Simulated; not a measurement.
**GaN (P6_3mc): O_i (void), q = −1**

How does the lattice of GaN (P6_3mc) respond to O_i (void) at charge −1, and which states lie at the filling edge? The model is a cell of 72 host atoms with 1 O put in.

Program: an electronic-structure code. Level of theory: plane-wave PAW DFT, r2SCAN; relaxation and single points of a defect supercell at fixed charge in a uniform background. Results are calculated unless marked as measured.

## 1. The structure

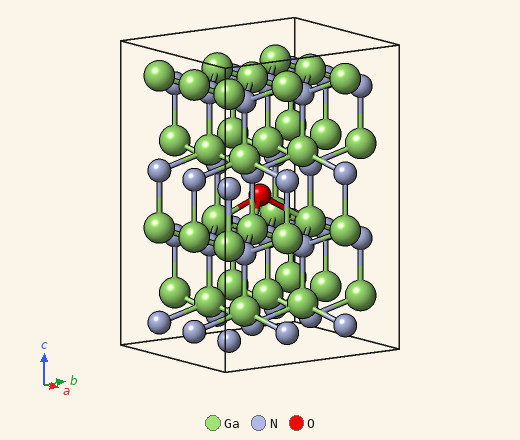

Start, viewed slightly off an axis; gallium green, nitrogen light blue, oxygen red. Bonds to atoms that aren't drawn are left out.

The cell holds 73 atoms: 36 Ga, 36 N and 1 O. Cell: a = 9.550 Å, b = 9.550 Å, c = 10.368 Å, α = 90.0°, β = 90.0°, γ = 120.0°. It derives from GaN (space group P6_3mc). Nearest the centre at fractional (0.667, 0.667, 0.094): O73 at 0.00 Å, N68 at 2.08 Å, Ga70 at 2.08 Å, N60 at 2.08 Å, Ga62 at 2.08 Å, N36 at 2.08 Å, Ga38 at 2.08 Å, N71 at 2.45 Å. The cell carries charge −1.

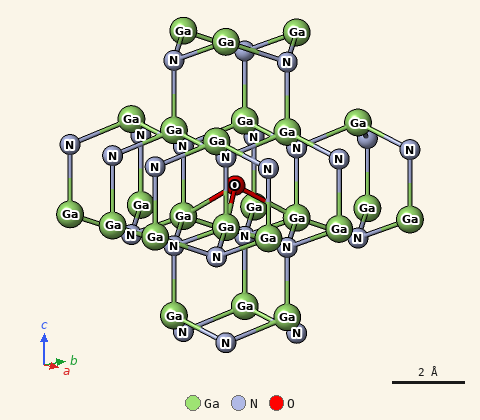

The atoms within 5 Å of the centre.

Structure file:

```xyz
73
Lattice="9.5498 0.0000 0.0000 -4.7749 8.2704 0.0000 0.0000 0.0000 10.3677" Properties=species:S:1:pos:R:3 pbc="T T T"
Ga    1.5916    0.9189    2.5873
Ga    0.0000    1.8379    5.1792
N     1.5916    0.9189    4.5405
N     0.0000    1.8379    1.9486
Ga    1.5916    0.9189    7.7711
Ga    0.0000    1.8379   10.3630
N     1.5916    0.9189    9.7243
N     0.0000    1.8379    7.1324
Ga    0.0000    3.6757    2.5873
Ga   -1.5916    4.5947    5.1792
N     0.0000    3.6757    4.5405
N    -1.5916    4.5947    1.9486
Ga    0.0000    3.6757    7.7711
Ga   -1.5916    4.5947   10.3630
N     0.0000    3.6757    9.7243
N    -1.5916    4.5947    7.1324
Ga   -1.5916    6.4325    2.5873
Ga   -3.1833    7.3515    5.1792
N    -1.5916    6.4325    4.5405
N    -3.1833    7.3515    1.9486
Ga   -1.5916    6.4325    7.7711
Ga   -3.1833    7.3515   10.3630
N    -1.5916    6.4325    9.7243
N    -3.1833    7.3515    7.1324
Ga    4.7749    0.9189    2.5873
Ga    3.1833    1.8379    5.1792
N     4.7749    0.9189    4.5405
N     3.1833    1.8379    1.9486
Ga    4.7749    0.9189    7.7711
Ga    3.1833    1.8379   10.3630
N     4.7749    0.9189    9.7243
N     3.1833    1.8379    7.1324
Ga    3.1833    3.6757    2.5873
Ga    1.5916    4.5947    5.1792
N     3.1833    3.6757    4.5405
N     1.5916    4.5947    1.9486
Ga    3.1833    3.6757    7.7711
Ga    1.5916    4.5947   10.3630
N     3.1833    3.6757    9.7243
N     1.5916    4.5947    7.1324
Ga    1.5916    6.4325    2.5873
Ga    0.0000    7.3515    5.1792
N     1.5916    6.4325    4.5405
N     0.0000    7.3515    1.9486
Ga    1.5916    6.4325    7.7711
Ga    0.0000    7.3515   10.3630
N     1.5916    6.4325    9.7243
N     0.0000    7.3515    7.1324
Ga    7.9582    0.9189    2.5873
Ga    6.3665    1.8379    5.1792
N     7.9582    0.9189    4.5405
N     6.3665    1.8379    1.9486
Ga    7.9582    0.9189    7.7711
Ga    6.3665    1.8379   10.3630
N     7.9582    0.9189    9.7243
N     6.3665    1.8379    7.1324
Ga    6.3665    3.6757    2.5873
Ga    4.7749    4.5947    5.1792
N     6.3665    3.6757    4.5405
N     4.7749    4.5947    1.9486
Ga    6.3665    3.6757    7.7711
Ga    4.7749    4.5947   10.3630
N     6.3665    3.6757    9.7243
N     4.7749    4.5947    7.1324
Ga    4.7749    6.4325    2.5873
Ga    3.1833    7.3515    5.1792
N     4.7749    6.4325    4.5405
N     3.1833    7.3515    1.9486
Ga    4.7749    6.4325    7.7711
Ga    3.1833    7.3515   10.3630
N     4.7749    6.4325    9.7243
N     3.1833    7.3515    7.1324
O     3.1833    5.5136    0.9720
```

The host's dielectric constants go in as inputs: (5.83, 5.83, 6.02) for the electrons alone, (10.10, 10.10, 11.19) with the ions, computed on the host (DFPT, PBEsol, on the r2SCAN cell), and a cell off the functional's own equilibrium shifts the ionic part.

The cell's shortest repeat is 9.5 Å.

Spin is on, and the cell's moment is fixed at 1 μB.

## 2. Geometry, r2SCAN

Random displacements of about 0.05 Å break the site symmetry at the start, so that the relaxation can reach a distorted minimum if there is one. Forces are taken at one point at (¼, ¼, ¼). The cell holds 1 electron more than the neutral one, with a uniform background that keeps it neutral on the whole. The electron count is odd, so at least one spin is unpaired; this run locks the moment at 1 μB.

qm1_M1.relax/input.yaml reads:

```yaml
crystal:
  lattice:
    - [9.54981763, 0.0, 0.0]
    - [-4.77490882, 8.27038467, 0.0]
    - [0.0, 0.0, 10.36766323]
  atoms:
    - { symbol: Ga, position: [0.22222222, 0.11111111, 0.24955312] }
    - { symbol: Ga, position: [0.11111111, 0.22222222, 0.49955312] }
    - { symbol: "N", position: [0.22222222, 0.11111111, 0.43794688] }
    - { symbol: "N", position: [0.11111111, 0.22222222, 0.18794688] }
    - { symbol: Ga, position: [0.22222222, 0.11111111, 0.74955312] }
    - { symbol: Ga, position: [0.11111111, 0.22222222, 0.99955312] }
    - { symbol: "N", position: [0.22222222, 0.11111111, 0.93794688] }
    - { symbol: "N", position: [0.11111111, 0.22222222, 0.68794688] }
    - { symbol: Ga, position: [0.22222222, 0.44444444, 0.24955312] }
    - { symbol: Ga, position: [0.11111111, 0.55555556, 0.49955312] }
    - { symbol: "N", position: [0.22222222, 0.44444444, 0.43794688] }
    - { symbol: "N", position: [0.11111111, 0.55555556, 0.18794688] }
    - { symbol: Ga, position: [0.22222222, 0.44444444, 0.74955312] }
    - { symbol: Ga, position: [0.11111111, 0.55555556, 0.99955312] }
    - { symbol: "N", position: [0.22222222, 0.44444444, 0.93794688] }
    - { symbol: "N", position: [0.11111111, 0.55555556, 0.68794688] }
    - { symbol: Ga, position: [0.22222222, 0.77777778, 0.24955312] }
    - { symbol: Ga, position: [0.11111111, 0.88888889, 0.49955312] }
    - { symbol: "N", position: [0.22222222, 0.77777778, 0.43794688] }
    - { symbol: "N", position: [0.11111111, 0.88888889, 0.18794688] }
    - { symbol: Ga, position: [0.22222222, 0.77777778, 0.74955312] }
    - { symbol: Ga, position: [0.11111111, 0.88888889, 0.99955312] }
    - { symbol: "N", position: [0.22222222, 0.77777778, 0.93794688] }
    - { symbol: "N", position: [0.11111111, 0.88888889, 0.68794688] }
    - { symbol: Ga, position: [0.55555556, 0.11111111, 0.24955312] }
    - { symbol: Ga, position: [0.44444444, 0.22222222, 0.49955312] }
    - { symbol: "N", position: [0.55555556, 0.11111111, 0.43794688] }
    - { symbol: "N", position: [0.44444444, 0.22222222, 0.18794688] }
    - { symbol: Ga, position: [0.55555556, 0.11111111, 0.74955312] }
    - { symbol: Ga, position: [0.44444444, 0.22222222, 0.99955312] }
    - { symbol: "N", position: [0.55555556, 0.11111111, 0.93794688] }
    - { symbol: "N", position: [0.44444444, 0.22222222, 0.68794688] }
    - { symbol: Ga, position: [0.55555556, 0.44444444, 0.24955312] }
    - { symbol: Ga, position: [0.44444444, 0.55555556, 0.49955312] }
    - { symbol: "N", position: [0.55555556, 0.44444444, 0.43794688] }
    - { symbol: "N", position: [0.44444444, 0.55555556, 0.18794688] }
    - { symbol: Ga, position: [0.55555556, 0.44444444, 0.74955312] }
    - { symbol: Ga, position: [0.44444444, 0.55555556, 0.99955312] }
    - { symbol: "N", position: [0.55555556, 0.44444444, 0.93794688] }
    - { symbol: "N", position: [0.44444444, 0.55555556, 0.68794688] }
    - { symbol: Ga, position: [0.55555556, 0.77777778, 0.24955312] }
    - { symbol: Ga, position: [0.44444444, 0.88888889, 0.49955312] }
    - { symbol: "N", position: [0.55555556, 0.77777778, 0.43794688] }
    - { symbol: "N", position: [0.44444444, 0.88888889, 0.18794688] }
    - { symbol: Ga, position: [0.55555556, 0.77777778, 0.74955312] }
    - { symbol: Ga, position: [0.44444444, 0.88888889, 0.99955312] }
    - { symbol: "N", position: [0.55555556, 0.77777778, 0.93794688] }
    - { symbol: "N", position: [0.44444444, 0.88888889, 0.68794688] }
    - { symbol: Ga, position: [0.88888889, 0.11111111, 0.24955312] }
    - { symbol: Ga, position: [0.77777778, 0.22222222, 0.49955312] }
    - { symbol: "N", position: [0.88888889, 0.11111111, 0.43794688] }
    - { symbol: "N", position: [0.77777778, 0.22222222, 0.18794688] }
    - { symbol: Ga, position: [0.88888889, 0.11111111, 0.74955312] }
    - { symbol: Ga, position: [0.77777778, 0.22222222, 0.99955312] }
    - { symbol: "N", position: [0.88888889, 0.11111111, 0.93794688] }
    - { symbol: "N", position: [0.77777778, 0.22222222, 0.68794688] }
    - { symbol: Ga, position: [0.88888889, 0.44444444, 0.24955312] }
    - { symbol: Ga, position: [0.77777778, 0.55555556, 0.49955312] }
    - { symbol: "N", position: [0.88888889, 0.44444444, 0.43794688] }
    - { symbol: "N", position: [0.77777778, 0.55555556, 0.18794688] }
    - { symbol: Ga, position: [0.88888889, 0.44444444, 0.74955312] }
    - { symbol: Ga, position: [0.77777778, 0.55555556, 0.99955312] }
    - { symbol: "N", position: [0.88888889, 0.44444444, 0.93794688] }
    - { symbol: "N", position: [0.77777778, 0.55555556, 0.68794688] }
    - { symbol: Ga, position: [0.88888889, 0.77777778, 0.24955312] }
    - { symbol: Ga, position: [0.77777778, 0.88888889, 0.49955312] }
    - { symbol: "N", position: [0.88888889, 0.77777778, 0.43794688] }
    - { symbol: "N", position: [0.77777778, 0.88888889, 0.18794688] }
    - { symbol: Ga, position: [0.88888889, 0.77777778, 0.74955312] }
    - { symbol: Ga, position: [0.77777778, 0.88888889, 0.99955312] }
    - { symbol: "N", position: [0.88888889, 0.77777778, 0.93794688] }
    - { symbol: "N", position: [0.77777778, 0.88888889, 0.68794688] }
    - { symbol: O, position: [0.666667, 0.666667, 0.09375] }
  host:
    repeats: [3, 3, 2]
    atoms:
      - { symbol: Ga, position: [0.66666667, 0.33333333, 0.49910624] }
      - { symbol: Ga, position: [0.33333333, 0.66666667, 0.99910624] }
      - { symbol: "N", position: [0.66666667, 0.33333333, 0.87589376] }
      - { symbol: "N", position: [0.33333333, 0.66666667, 0.37589376] }
total_charge: -1
basis:
  ecutwfc: 500
  xc_grid: 2
hamiltonian:
  xc: r2scan
  pseudopotentials: { kind: paw, paw: { folder: soft_1 } }
kpoints:
  mp_grid: { grid: [1, 1, 1], shift: [0.25, 0.25, 0.25] }
magnetization:
  spin_polarized: true
  initial_magnetization: 1
  spin_locking: { lock_magnetization: hard }
scf:
  occupations: { method: fixed }
  max_iter: 100
output:
  forces: true
  charged_corrections:
    epsilon: [5.83, 5.83, 6.02]
    static_epsilon: [10.1, 10.1, 11.19]
    defect_position: [0.666667, 0.666667, 0.09375]
relax:
  f_tol: 0.02
  max_steps: 80
  random_displacement: { amplitude: 0.05, seed: 8391 }
checkpoint:
  write: "../qm1_M1.relax.run"
  compress: false
  write_wavefunctions: true
  write_every: 100000
```

Launch:

```bash
$ dft run input.yaml --threads 4 --pin off --max-ram 15073MiB --backend cpu --events-out ev --progress --plain --runs-dir out
```

Numbers of over 12 decimals in the logs are rounded to 6 here.

Output:

```text
[... repeated set-up lines and file paths are left out, and long positions are rounded to six places ...]
Warning: This run holds its total moment fixed (magnetization.spin_locking.lock_magnetization: hard) and mixes its density by anderson or broyden (scf.mixing.algorithm, typed or taken by auto). [...]
Engine: dft, aarch64-unknown-linux-gnu
Pseudopotentials: kind: paw
Pseudopotential: Ga, paw, valence charge 13, recommended cutoff 500 eV (meta_gga), soft_1/Ga.paw
Pseudopotential: N, paw, valence charge 5, recommended cutoff 500 eV (meta_gga), soft_1/N.paw
Pseudopotential: O, paw, valence charge 6, recommended cutoff 500 eV (meta_gga), soft_1/O.paw
Functional definition: r2SCAN
  parameter k0 = 0.174
  parameter k1 = 0.065
  parameter a1 = 4.9479
  exchange = r2scan_x(k0 = k0, k1 = k1, a1 = a1)
  correlation = r2scan_c
Crystal: 73 atoms, lattice volume = 818.845 Å³
Basis set: ecut = 500 eV, 20899 PW (Γ), exchange–correlation on 144×144×160 points (8 copies of the dense FFT grid, shifted against one another)
Bands: 401, of which v1, the nominal top of the filled ones, is band 328 counted from 1 (327 counted from 0)
Symmetry: 1 space group operations
k-points: 1
Non-local potential: Ga, projectors of the file, l = 0: 2, l = 1: 2, l = 2: 3, l = 3: 1
Non-local potential: N, projectors of the file, l = 0: 2, l = 1: 2, l = 2: 1
Non-local potential: O, projectors of the file, l = 0: 2, l = 1: 2, l = 2: 1
PAW form: soft (Blöchl's): semilocal exchange-correlation on the pseudo side does not see the compensation charge
PAW frozen core: Ga, regenerated for the run's functional (the file was generated under x = pbe(κ = 0.804, μ = 0.219515), c = pbe(β = 0.066725))
PAW frozen core: N, regenerated for the run's functional (the file was generated under x = pbe(κ = 0.804, μ = 0.219515), c = pbe(β = 0.066725))
PAW frozen core: O, regenerated for the run's functional (the file was generated under x = pbe(κ = 0.804, μ = 0.219515), c = pbe(β = 0.066725))
PAW one-centre angular grid: Ga, 590 points (default); XC on 160 Gauss nodes
PAW one-centre angular grid: N, 302 points (default); XC on 160 Gauss nodes
PAW one-centre angular grid: O, 302 points (default); XC on 160 Gauss nodes
Initial density: superposition of atomic densities (chi_scale 0.1, normalization cell, long waves kept (reshape's long-wave potential 0.46 eV rms))
Starting moments: Σ|m| = 1 μB on 73 of 73 sites
Initial wavefunctions: pseudopotential atomic-orbital guess
Functional: x = r2scan, c = r2scan; τ floored in thin density (d = 2e-4 eV/Å³)
SCF iter   1: F=—  HF=-150916.474324 eV  |F-HF|=—  |Δ(HF+E_count)|=         —  Δρ=6.07e-2 (↑5.64e-2 ↓6.07e-2)  dr2=1.02e2  dr2_τ=2.71e0  dr2_m=3.16e-1  M=1.000 μB ∫|m|=1.020 μB  β_m=1.20  ethr=3.10e-3  ⟨swp⟩=4.0  Hψ=2130  notcnv=0  defer=138
preconditioner: auto → Resta (q_TF=auto, 2.629 Å⁻¹)  ε∞=4.5  [insulator: Δε(μ)=0.174 eV  Ē_g=17.712 eV  n_scr=236 (ndim 8)  ℏωp=33.2 eV  f_vac=0.000  ε∞_Penn≈4.5]
spin=Collinear: Resta preconditioning applied to the charge; magnetization (m = ρ↑ − ρ↓) channel mixes plain (no charge-response kernel on spin).
SCF iter   2: F=—  HF=-150901.898096 eV  |F-HF|=—  |Δ(HF+E_count)|=    1.46e1  Δρ=3.66e-2 (↑3.66e-2 ↓3.62e-2)  dr2=3.12e1  dr2_τ=2.17e-1  dr2_m=4.46e-2  M=1.000 μB ∫|m|=1.155 μB  β_m=1.20  ethr=3.10e-3  ⟨swp⟩=3.0  Hψ=1544  notcnv=0  defer=138  κ⁻¹=1.0e0(r=1)
SCF iter   3: F=—  HF=-150899.895234 eV  |F-HF|=—  |Δ(HF+E_count)|=    2.00e0  Δρ=2.07e-2 (↑2.04e-2 ↓2.07e-2)  dr2=8.38e0  dr2_τ=5.05e-2  dr2_m=4.80e-3  M=1.000 μB ∫|m|=1.217 μB  β_m=1.20  ethr=3.10e-3  ⟨swp⟩=2.5  Hψ=1545  notcnv=0  defer=138  κ⁻¹=1.4e-1(r=2)
SCF iter   4: F=—  HF=-150900.035949 eV  |F-HF|=—  |Δ(HF+E_count)|=   1.41e-1  Δρ=1.03e-2 (↑1.03e-2 ↓1.01e-2)  dr2=1.85e0  dr2_τ=1.83e-2  dr2_m=1.51e-3  M=1.000 μB ∫|m|=1.200 μB  β_m=1.20  ethr=1.28e-3  ⟨swp⟩=2.0  Hψ=1239  notcnv=0  defer=142  κ⁻¹=9.1e-3(r=3)
[...]
Magnetization: 1.0000 μB (328.0000 up, 327.0000 down)
Absolute magnetization: 1.1944 μB (∫|ρ↑−ρ↓|, with the PAW one-centre terms)
Spin contamination: 0.0067 ħ² per cell (⟨S²⟩ above its minimum at these occupations)
Per-site moments (μB) at R_I (Å): [(-3.967725243804729e-5, 0.799728), (0.000127824, 0.796923), (0.000368121, 0.801743), [... 70 left out ...]
Free energy (F): -150903.421613 eV
Harris-Foulkes:  -150903.421613 eV  (|F-HF|=6.11e-9)
Internal energy: -150903.421613 eV  (E = F + TS)
E sigma→0 (E₀):  -150903.421613 eV
Fermi energy:    9.810640 (↑ 9.638056, ↓ 9.810640) eV
--- Per-component energies (eV) ---
  E_band       = -468.138057
  E_kinetic    = 8853.570891
  E_local      = -51165.396899  (includes V_loc(G=0)·N_el)
  E_nonlocal   = -1850.165572
  E_hartree    = 32452.747313
  E_xc         = -4255.878200
  E_vxc        = -5162.670203  (∫ρ·V_xc dr)
  E_paw        = -77262.390831  (= ΣΔE_a)
  E_vpaw       = -16330.985114  (= ΣTr[D̂ρ^β])
  E_aug_tail   = 0.001158  (compensation charges beyond the density's cutoff)
  E_vtau       = 282.012568  (kinetic-family band-sum trace: ∫τ·v_τ [+ j·A + Jᵃ·Aᵃ] dr)
  E_ewald      = -57651.302847
  E_core_change = -24.606626  (= ΣΔE_core)
  E_smearing   = -0.000000  (= −TS)
  E_closure    = 0.000000  (closes the sum)
  E_deformation_potential = -18.213907  (in the stress; not in F)
  Σ components = -150903.421613   (vs F -150903.421613, Δ=0.00e0)
--- Forces (eV/Å), atoms counted from 1 ---
  atom   1  Ga     0.00365735     0.00358267    -0.00185383
  atom   2  Ga    -0.00046864    -0.00041330    -0.00015200
  [... 33 atoms left out ...]
  atom  36  N      0.00398557     0.00187606     0.00674921
  [... 1 atom left out ...]
  atom  38  Ga     0.01065043     0.00279239    -0.00431620
  [... 2 atoms left out ...]
  atom  41  Ga    -0.00018388     0.00070840     0.00205261
  [... 18 atoms left out ...]
  atom  60  N     -0.00414785     0.00383728    -0.00174116
  [... 1 atom left out ...]
  atom  62  Ga    -0.01304657     0.00163610     0.00205471
  [... 2 atoms left out ...]
  atom  65  Ga    -0.00156643     0.00376389    -0.00428570
  [... 2 atoms left out ...]
  atom  68  N      0.00383606     0.00542141     0.00758533
  [... 1 atom left out ...]
  atom  70  Ga    -0.00316288    -0.01363859     0.00197220
  atom  71  N      0.00063078    -0.00070229    -0.00013613
  [... 1 atom left out ...]
  atom  73  O      0.00632306    -0.00825865    -0.00480031
  max |Σ_I F_I| component: 1.13e-3 eV/Å
--- Charged-cell corrections in eV (Makov–Payne, q = -1.000 e, ε = [10.100, 10.100, 11.190]) ---
  F (periodic)     = -150903.421613  (uncorrected; the corrections below are reported, never added to it)
  E_corr1          = +0.209877  (monopole, q²α_M/2ε̄L, of the cell on which ε is isotropic)
  F Makov-Payne    = -150903.211736  (F + E_corr1; no measured alignment; for a localised charge, not one spread in a band: unchecked)
  no potential alignment in this run, which stands beside a crystal: run the host's input off dft write-host-input, and read the two finished runs by dft place-levels (neither reads a slab, a wire or a sheet, whose cell leaves a vacuum)
--- Band table (eV) ---
  k-point 0 ↑: bands = ["-10.3848", "-7.0629", "-6.8812", "-6.8276", [... 393 left out ...] "18.7910", "18.9412", "19.0583", "19.2004"]
  k-point 0 ↓: bands = ["-9.4009", "-7.0539", "-6.8768", "-6.8106", [... 393 left out ...] "18.8086", "18.9498", "19.0761", "19.2112"]
--- Relaxed structure (14 steps of the walk, 11 accepted, 0 SCFs on fresh bases) ---
  F+E_penalty+E_count = -150903.42161265 eV   max|allowed force component| = 1.366e-2 eV/Å
  atoms:
    - { symbol: Ga, position: [0.222136, 0.110950, 0.248719] }
    - { symbol: Ga, position: [0.112568, 0.223528, 0.502519] }
    [... 33 atoms left out ...]
    - { symbol: N, position: [0.441442, 0.553878, 0.194353] }
    [... 1 atom left out ...]
    - { symbol: Ga, position: [0.455559, 0.561645, 0.997170] }
    [... 2 atoms left out ...]
    - { symbol: Ga, position: [0.559185, 0.780432, 0.249490] }
    [... 18 atoms left out ...]
    - { symbol: N, position: [0.785941, 0.547231, 0.197681] }
    [... 1 atom left out ...]
    - { symbol: Ga, position: [0.771821, 0.552159, 1.002840] }
    [... 2 atoms left out ...]
    - { symbol: Ga, position: [0.884539, 0.775231, 0.247118] }
    [... 2 atoms left out ...]
    - { symbol: N, position: [0.785601, 0.904383, 0.198018] }
    [... 1 atom left out ...]
    - { symbol: Ga, position: [0.771125, 0.886085, 1.002628] }
    - { symbol: N, position: [0.895698, 0.781477, 0.930262] }
    [... 1 atom left out ...]
    - { symbol: O, position: [0.672805, 0.670046, 0.066516] }
[key lines of the parts left out:]
SCF converged after 2 iterations
```

Run time: 20 min. Hardware: 4 threads of Arm Neoverse V1, shared host; peak memory 5 GiB; 77 min of CPU time.

(Part 1 of 2 ends here.)

[Logs are printed without paths, hosts, clocks, repeated set-up lines and the standing remarks that a program may print on its own settings, such as how far it seeks lower states.]

[Hosts, paths, dates, database ids (printed as entryN), source tags and the programs' standing remarks are cut or masked in the printed files.]

[A defect's name tells the site on which it was built; relaxed atoms can leave that site.]

[For some hosts the program warned that the k-mesh of the response run may be too coarse for force constants and the static dielectric constant; such warnings are not shown here.]
